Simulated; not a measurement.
# CH₆Si₂: single points with varied inputs, part 2 of 2

Gaussian basis; the settings change from run to run. Earlier steps stand in the parts before.

**7. PBE0/cc-pVTZ-DK**

This run has charge -1, multiplicity 2, finite nuclei, D4 dispersion, the search for lower states set to light.

The input, in.yaml:

```yaml
crystal:
  periodic: [false, false, false]
  atoms:
    - {symbol: C, position_ang: [-0.725484, 0.023837, -0.661840]}
    - {symbol: Si, position_ang: [0.891555, 0.865977, -0.136778]}
    - {symbol: Si, position_ang: [-0.068105, -0.907944, 0.854521]}
    - {symbol: H, position_ang: [-1.644068, 0.592461, -0.533364]}
    - {symbol: H, position_ang: [-0.720488, -0.508852, -1.610437]}
    - {symbol: H, position_ang: [0.767024, 2.234031, 0.418590]}
    - {symbol: H, position_ang: [2.037730, 0.718162, -1.064124]}
    - {symbol: H, position_ang: [0.410767, -2.289862, 0.616829]}
    - {symbol: H, position_ang: [-0.860531, -0.774310, 2.099404]}
basis:
  gaussian: {orbitals: cc-pVTZ-DK, nuclear_model: gaussian}
total_charge: -1
magnetization: {spin_polarized: true, initial_magnetization: 1}
hamiltonian: {xc: {name: PBE0}, dispersion: d4}
scf: {lower_state_search: light}
output: {forces: true}
```

Run with:

```
> dft run in.yaml --threads 2 --pin off --events-out ev --progress --plain --max-ram 4352MiB
```

Standard output, cut to the lines that bear on the results:

```text
Functional definition: PBE0
  name "PBE0"
  cite "Adamo & Barone, J. Chem. Phys. 110, 6158 (1999) doi:10.1063/1.478522"
  cite "Perdew, Burke & Ernzerhof, Phys. Rev. Lett. 77, 3865 (1996) doi:10.1103/PhysRevLett.77.3865"
  parent pbe
[...]
1104 factors; their error is unknown
[...]
mean field -16913.70104121 eV, -621.5670487460 hartree, gradient 1.6e-6 eV, S^2 0.759618; 7 other end points of the search recorded, 0 dependent functions left out
[...]
reference -16913.70107483 eV, -621.5670499817 hartree; 21, 20 occupied and 161, 162 virtual orbitals, 1104 factors
Total energy: -16913.89834297 eV, -621.5742994521 hartree
Relativity: scalar
Atom 0 at    -0.725484     0.023837    -0.661840 Å, force    -0.015669     0.000703    -0.013932 eV/Å
Atom 1 at     0.891555     0.865977    -0.136778 Å, force     1.317731     1.252801    -0.154532 eV/Å
Atom 2 at    -0.068105    -0.907944     0.854521 Å, force    -0.067545    -1.301996     1.276644 eV/Å
Atom 3 at    -1.644068     0.592461    -0.533364 Å, force    -0.025519     0.003579    -0.018681 eV/Å
Atom 4 at    -0.720488    -0.508852    -1.610437 Å, force    -0.021636    -0.001830    -0.023828 eV/Å
Atom 5 at     0.767024     2.234031     0.418590 Å, force    -0.222689     0.610331    -0.321500 eV/Å
Atom 6 at     2.037730     0.718162    -1.064124 Å, force     0.081786     0.249216    -0.679081 eV/Å
Atom 7 at     0.410767    -2.289862     0.616829 Å, force    -0.369658    -0.586980    -0.210153 eV/Å
Atom 8 at    -0.860531    -0.774310     2.099404 Å, force    -0.676800    -0.225826     0.145063 eV/Å
Dipole moment:    -0.251985     0.009950    -0.226152 e Å
```

It took 17 s on 2 threads of AMD EPYC 7B13, shared host.

Largest force 1.825 eV/Å, ⟨S²⟩ 0.760.

**8. B2GP-PLYP/cc-pVTZ**

Set apart from the defaults: multiplicity 3.

Edit in.yaml of step 7 so:

```diff
@@ -13,7 +13,5 @@
 basis:
-  gaussian: {orbitals: cc-pVTZ-DK, nuclear_model: gaussian}
-total_charge: -1
-magnetization: {spin_polarized: true, initial_magnetization: 1}
-hamiltonian: {xc: {name: PBE0}, dispersion: d4}
-scf: {lower_state_search: light}
+  gaussian: {orbitals: cc-pVTZ}
+magnetization: {spin_polarized: true, initial_magnetization: 2}
+hamiltonian: {xc: {name: B2GP-PLYP}}
 output: {forces: true}
```

The command is unchanged.

Standard output, cut to the lines that bear on the results:

```text
Functional definition: B2GP-PLYP
  name "B2GP-PLYP"
  cite "Karton, Tarnopolsky, Lamère, Schatz & Martin, J. Phys. Chem. A 112, 12868 (2008) doi:10.1021/jp801805p"
  cite "Becke, Phys. Rev. A 38, 3098 (1988) doi:10.1103/PhysRevA.38.3098"
  cite "Lee, Yang & Parr, Phys. Rev. B 37, 785 (1988) doi:10.1103/PhysRevB.37.785"
[...]
1024 factors; integrals over basis functions are off by at most 8.1e-4 eV
[...]
mean field -16870.32454465 eV, -619.9729918992 hartree, gradient 3.8e-6 eV, S^2 2.008349; 5 other end points of the search recorded, 0 dependent functions left out
11 core orbitals not correlated: weight in the atoms' cores, before any rotation towards them, 1.000 or more for the frozen orbitals, at most 0.000 for the correlated occupied ones
reference -16870.32467182 eV, -619.9729965726 hartree; 10, 8 occupied and 161, 163 virtual orbitals, 1024 factors
second order -12.91161949 eV of doubles, -0.00000000 eV of singles
[...]
Total energy: -16874.97285484 eV, -620.1438141478 hartree
Atom 0 at    -0.725484     0.023837    -0.661840 Å, force     0.841579    -0.033047     0.755562 eV/Å
Atom 1 at     0.891555     0.865977    -0.136778 Å, force     2.175947     4.598120    -2.845838 eV/Å
Atom 2 at    -0.068105    -0.907944     0.854521 Å, force    -2.795092    -4.573771     2.289828 eV/Å
Atom 3 at    -1.644068     0.592461    -0.533364 Å, force     0.331653     0.051065     0.411945 eV/Å
Atom 4 at    -0.720488    -0.508852    -1.610437 Å, force     0.442119    -0.081610     0.282470 eV/Å
Atom 5 at     0.767024     2.234031     0.418590 Å, force    -0.253016     0.135283    -0.210837 eV/Å
Atom 6 at     2.037730     0.718162    -1.064124 Å, force    -0.163996     0.033495    -0.319957 eV/Å
Atom 7 at     0.410767    -2.289862     0.616829 Å, force    -0.242197    -0.115690    -0.233603 eV/Å
Atom 8 at    -0.860531    -0.774310     2.099404 Å, force    -0.336998    -0.013844    -0.129571 eV/Å
Dipole moment:    -0.140652     0.005556    -0.126222 e Å
```

It took 26 s on 2 threads of AMD EPYC 7B13, shared host; peak memory 0.9 GiB.

Largest force 5.829 eV/Å, dipole 0.91 D, ⟨S²⟩ 2.008.

**9. SPW92/aug-cc-pVTZ**

Set apart from the defaults: a point charge of 1.00 e beside it, high accuracy.

Edit in.yaml of step 8 so:

```diff
@@ -13,5 +13,4 @@
 basis:
-  gaussian: {orbitals: cc-pVTZ}
-magnetization: {spin_polarized: true, initial_magnetization: 2}
-hamiltonian: {xc: {name: B2GP-PLYP}}
-output: {forces: true}
+  gaussian: {orbitals: aug-cc-pVTZ, point_charges: [{charge: 1.00, position_ang: [5.401, -0.513, 0.085]}]}
+hamiltonian: {xc: {name: SPW92}}
+accuracy: high
```

The command is unchanged.

Standard output:

```text
Functional definition: SPW92
  name "SPW92"
  cite "Dirac, Proc. Camb. Phil. Soc. 26, 376 (1930) doi:10.1017/S0305004100016108"
  cite "Slater, Phys. Rev. 81, 385 (1951) doi:10.1103/PhysRev.81.385"
  cite "Perdew & Wang, Phys. Rev. B 45, 13244 (1992) doi:10.1103/PhysRevB.45.13244"
  exchange = slater_x
  correlation = pw_c
4294 factors; integrals over basis functions are off by at most 3.8e-9 eV
mean field evaluation 1: about -16802.5585 eV, gradient 7.3e1 eV
mean field evaluation 2: about -16738.4065 eV, gradient 1.3e2 eV
mean field evaluation 4: about -16815.4447 eV, gradient 1.1e1 eV
mean field evaluation 8: about -16815.7547 eV, gradient 3.0e-1 eV
mean field evaluation 16: about -16815.7551 eV, gradient 8.0e-5 eV
mean field -16815.75505233 eV, -617.9676000452 hartree, gradient 1.9e-8 eV, S^2 0.000000; 0 other end points of the search recorded, 0 dependent functions left out
reference -16815.75506170 eV, -617.9676003892 hartree; 20, 20 occupied and 264, 264 virtual orbitals, 4294 factors
Total energy: -16815.75506170 eV, -617.9676003892 hartree
```

Wall time 29 s (2 threads of AMD EPYC 7B13, shared host); peak memory 2.2 GiB.

**10. r2SCAN/cc-pVTZ**

This run has multiplicity 3, atoms shaken by 0.08 Å, density fitting with cc-pVTZ-jkfit, high accuracy, the search for lower states set to light.

The input, in.yaml:

```yaml
crystal:
  periodic: [false, false, false]
  atoms:
    - {symbol: C, position_ang: [-0.570543, -0.130178, -0.665496]}
    - {symbol: Si, position_ang: [0.825553, 0.805659, -0.019402]}
    - {symbol: Si, position_ang: [-0.110546, -1.028648, 0.687020]}
    - {symbol: H, position_ang: [-1.557498, 0.762712, -0.676190]}
    - {symbol: H, position_ang: [-0.697151, -0.605960, -1.557581]}
    - {symbol: H, position_ang: [0.716487, 2.294972, 0.353871]}
    - {symbol: H, position_ang: [2.028160, 0.653924, -1.165086]}
    - {symbol: H, position_ang: [0.447043, -2.261972, 0.500180]}
    - {symbol: H, position_ang: [-0.954715, -0.842970, 2.109482]}
basis:
  gaussian: {orbitals: cc-pVTZ, fitting: {mean_field: cc-pVTZ-jkfit}}
magnetization: {spin_polarized: true, initial_magnetization: 2}
hamiltonian: {xc: {name: r2SCAN}}
accuracy: high
scf: {lower_state_search: light}
output: {forces: true}
```

The command is unchanged.

Standard output, cut to the lines that bear on the results:

```text
Functional definition: r2SCAN
  name "r2SCAN"
  cite "Furness, Kaplan, Ning, Perdew & Sun, J. Phys. Chem. Lett. 11, 8208 (2020) doi:10.1021/acs.jpclett.0c02405"
  cite "Furness, Kaplan, Ning, Perdew & Sun, J. Phys. Chem. Lett. 11, 9248 (2020) doi:10.1021/acs.jpclett.0c03077"
  parent r2scan
[...]
501 factors; integrals over basis functions are off by at most 7.5e-1 eV
[...]
mean field -16881.75845244 eV, -620.3931802604 hartree, gradient 5.3e-8 eV, S^2 2.012819; 4 other end points of the search recorded, 0 dependent functions left out
[...]
reference -16881.75845575 eV, -620.3931803820 hartree; 21, 19 occupied and 161, 163 virtual orbitals, 501 factors
Total energy: -16881.75845575 eV, -620.3931803820 hartree
Atom 0 at    -0.570543    -0.130178    -0.665496 Å, force    -3.881121     4.256651    -0.031527 eV/Å
Atom 1 at     0.825553     0.805659    -0.019402 Å, force     3.380782     3.372252    -2.526056 eV/Å
Atom 2 at    -0.110546    -1.028648     0.687020 Å, force    -2.388419    -2.016751     4.851031 eV/Å
Atom 3 at    -1.557498     0.762712    -0.676190 Å, force     1.553447    -1.781924     0.315937 eV/Å
Atom 4 at    -0.697151    -0.605960    -1.557581 Å, force     0.445701    -1.129234    -2.803883 eV/Å
Atom 5 at     0.716487     2.294972     0.353871 Å, force    -0.007361     0.252578    -0.273674 eV/Å
Atom 6 at     2.028160     0.653924    -1.165086 Å, force    -1.053122     0.176000     1.841785 eV/Å
Atom 7 at     0.447043    -2.261972     0.500180 Å, force     0.553496    -2.996897    -0.093230 eV/Å
Atom 8 at    -0.954715    -0.842970     2.109482 Å, force     1.396598    -0.132675    -1.280382 eV/Å
Dipole moment:     0.005999    -0.176594    -0.019606 e Å
```

Run time: 24 s. Hardware: 2 threads of AMD EPYC 7B13, shared host; peak memory 0.52 GiB.

Largest force 5.771 eV/Å, dipole 0.85 D, ⟨S²⟩ 2.013.

**11. The runs in one table**

| level | charge | multiplicity | geometry | functions | energy (eV) | time |
| --- | --- | --- | --- | --- | --- | --- |
| LC-wPBE/aug-cc-pVTZ | 0 | 1 | relaxed | 284 | -16884.149 | 7.5 s |
| r2SCAN0/aug-cc-pVDZ | 0 | 1 | relaxed | 131 | -16886.340 | 2.1 s |
| PBE-QIDH/aug-pcseg-2 | 0 | 1 | shaken | 284 | -16872.694 | 16 s |
| PBE/pcseg-2 | 0 | 3 | relaxed | 182 | -16876.098 | 11 s |
| SPW92/x2c-TZVPPall | 0 | 1 | relaxed | 199 | -16848.509 | 1.6 s |
| PBE0/cc-pVTZ-DK | -1 | 2 | relaxed | 182 | -16913.898 | 17 s |
| B2GP-PLYP/cc-pVTZ | 0 | 3 | relaxed | 182 | -16874.973 | 26 s |
| SPW92/aug-cc-pVTZ | 0 | 1 | relaxed, point charge | 284 | -16815.755 | 29 s |
| r2SCAN/cc-pVTZ | 0 | 3 | shaken | 182 | -16881.758 | 24 s |

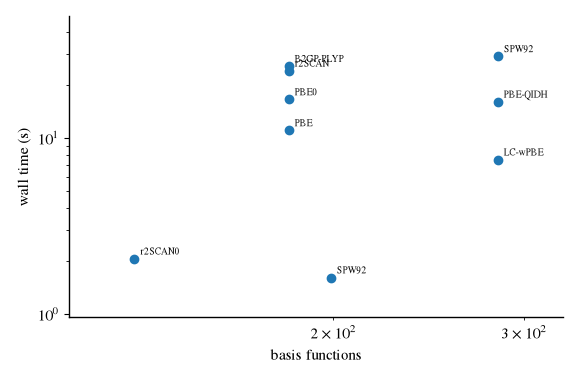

Wall time against the number of basis functions (shared host).

**12. Outcome**

The summary covers parts 1 to 2.

| quantity | value |
| --- | --- |
| runs | 9 |
| quickest | SPW92/x2c-TZVPPall, 1.6 s |
| slowest | SPW92/aug-cc-pVTZ, 29 s |
| spread of total energies, same state and geometry | 37.8 eV |
| dipole, same state and geometry | 0.38 to 0.45 D |

In words: SPW92/aug-cc-pVTZ took 18 times as long as SPW92/x2c-TZVPPall. The jobs differ in tasks and options as well as level. Total energies at one charge and spin differ by 38 eV between levels, so only differences within one level mean anything. Some of these runs are scalar-relativistic and others not, which shifts the totals of all-electron atoms past neon by eV; core potentials, where a basis has them, take the core out of the total altogether. At the PBE0-D4/def2-TZVP geometry and in the same state, runs without warnings or point charges leave forces up to 0.28 eV/Å (r2SCAN0/aug-cc-pVDZ).
